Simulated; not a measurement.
# Travelling and decaying states in CdCl₂

CdCl₂ (space group P1, No. 1), with a = 4.112 Å, b = 4.115 Å, c = 5.167 Å, α = 89.8°, β = 89.6° and γ = 89.9°. The states were computed for this cell by PBE. Shown are waves along the normal of the (001) plane, without any component across it: on the right those that travel, on the left how fast the others decay. Energies count from the highest filled level.

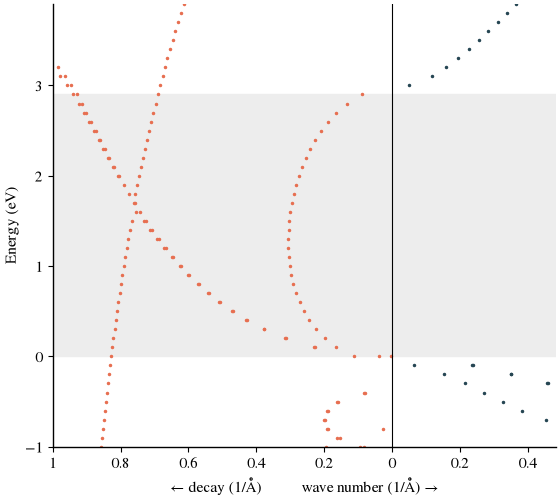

In the shaded range no wave travels along this direction; there every state dies off. The slowest one falls off by a factor e over 3.3 Å where it decays the fastest, 1.3 eV above the lower edge of that range. The chance to tunnel goes with the square of the amplitude: a layer 2.0 nm thick passes of the order of exp(−2 × 0.31 × 20) = 5 × 10⁻⁶ of the waves at that energy. PBE makes the gap too small as a rule, and with it the decay. This is not the usual form of CdCl₂, which has the space group R3̄m.

Measured cost: 18 s on 2 threads of Intel Xeon 6975P-C (Granite Rapids), shared host (SCF and transmission, PBE, CdCl2, 3 atoms, k-mesh 6×6×5, cutoff 420 eV).
